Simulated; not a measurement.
## Single-point calculation of MgBSiH5

MgBSiH5, computed with RKS PBE-D4/def2-TZVPP.

The geometry comes from this level: PBE0-D4/def2-TZVP.

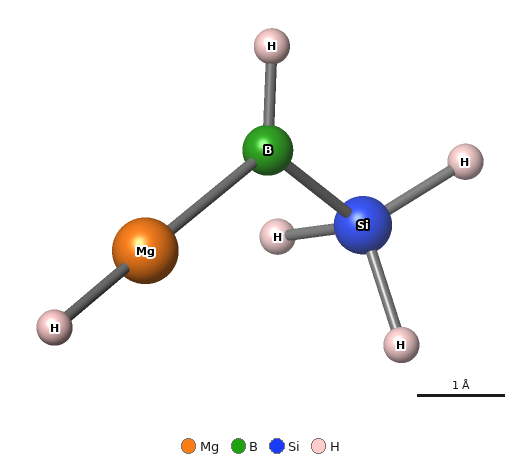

*The structure as given in the input (ball-and-stick view, seen at a tilt). Sticks mark near contacts.*

Bond lengths as drawn: B–H 1.20 Å, B–Mg 2.28 Å, B–Si 2.00 Å, H–Mg 1.71 Å and H–Si 1.49 to 1.50 Å.

**Input**
```yaml
crystal:
  periodic: [false, false, false]
  atoms:
    - {symbol: Mg, position_ang: [-1.285468, 1.203451, -1.618334]}
    - {symbol: B, position_ang: [0.525440, 0.155802, -0.707881]}
    - {symbol: Si, position_ang: [0.526464, -0.615567, 1.136905]}
    - {symbol: H, position_ang: [-2.649201, 1.995572, -2.282583]}
    - {symbol: H, position_ang: [1.512102, -0.053711, -1.363523]}
    - {symbol: H, position_ang: [-0.319356, 0.135304, 2.110488]}
    - {symbol: H, position_ang: [-0.147655, -1.940099, 0.927301]}
    - {symbol: H, position_ang: [1.837673, -0.880752, 1.797629]}
basis:
  gaussian: {orbitals: def2-TZVPP}
hamiltonian: {xc: pbe, dispersion: d4}
```

Run as:
```bash
dft run in.yaml --threads 2 --pin off --events-out ev --progress --plain --max-ram 4352MiB
```

**Output**
```
Functional definition: PBE
  name "PBE"
  cite "Perdew, Burke & Ernzerhof, Phys. Rev. Lett. 77, 3865 (1996) doi:10.1103/PhysRevLett.77.3865"
  parent pbe
  parameter kappa = 0.804
  parameter beta = 0.06672455060314922
  exchange = pbe_x(kappa = kappa, mu = beta*pi^2/3)
  correlation = pbe_c(beta = beta)
1040 factors; their error is unknown
mean field evaluation 1: about -14064.6597 eV, gradient 3.2e1 eV
mean field evaluation 2: about -14062.8533 eV, gradient 3.7e1 eV
mean field evaluation 4: about -14068.8799 eV, gradient 2.2e0 eV
mean field evaluation 8: about -14068.8996 eV, gradient 4.6e-2 eV
mean field evaluation 16: about -14068.8735 eV, gradient 2.5e-5 eV
mean field -14068.87354546 eV, -517.0215665707 hartree, gradient 2.5e-5 eV, S^2 0.000000; 0 other end points of the search recorded, 0 dependent functions left out
reference -14068.87360266 eV, -517.0215686727 hartree; 18, 18 occupied and 157, 157 virtual orbitals, 1040 factors
Total energy: -14069.00956099 eV, -517.0265650492 hartree
```

**Key numbers**

| quantity | value |
| --- | --- |
| outcome | converged |
| total energy | −14069.0096 eV |
| mean-field energy | −14068.8736 eV |
| dispersion energy | −0.1360 eV |
| SCF solution under orbital rotations | stable |
| hardware | 2 threads of Arm Neoverse V1, 23 GiB of memory available, shared host |
| wall time | 1.9 s (CPU time 3.7 s) |
| peak memory | 0.18 GiB |
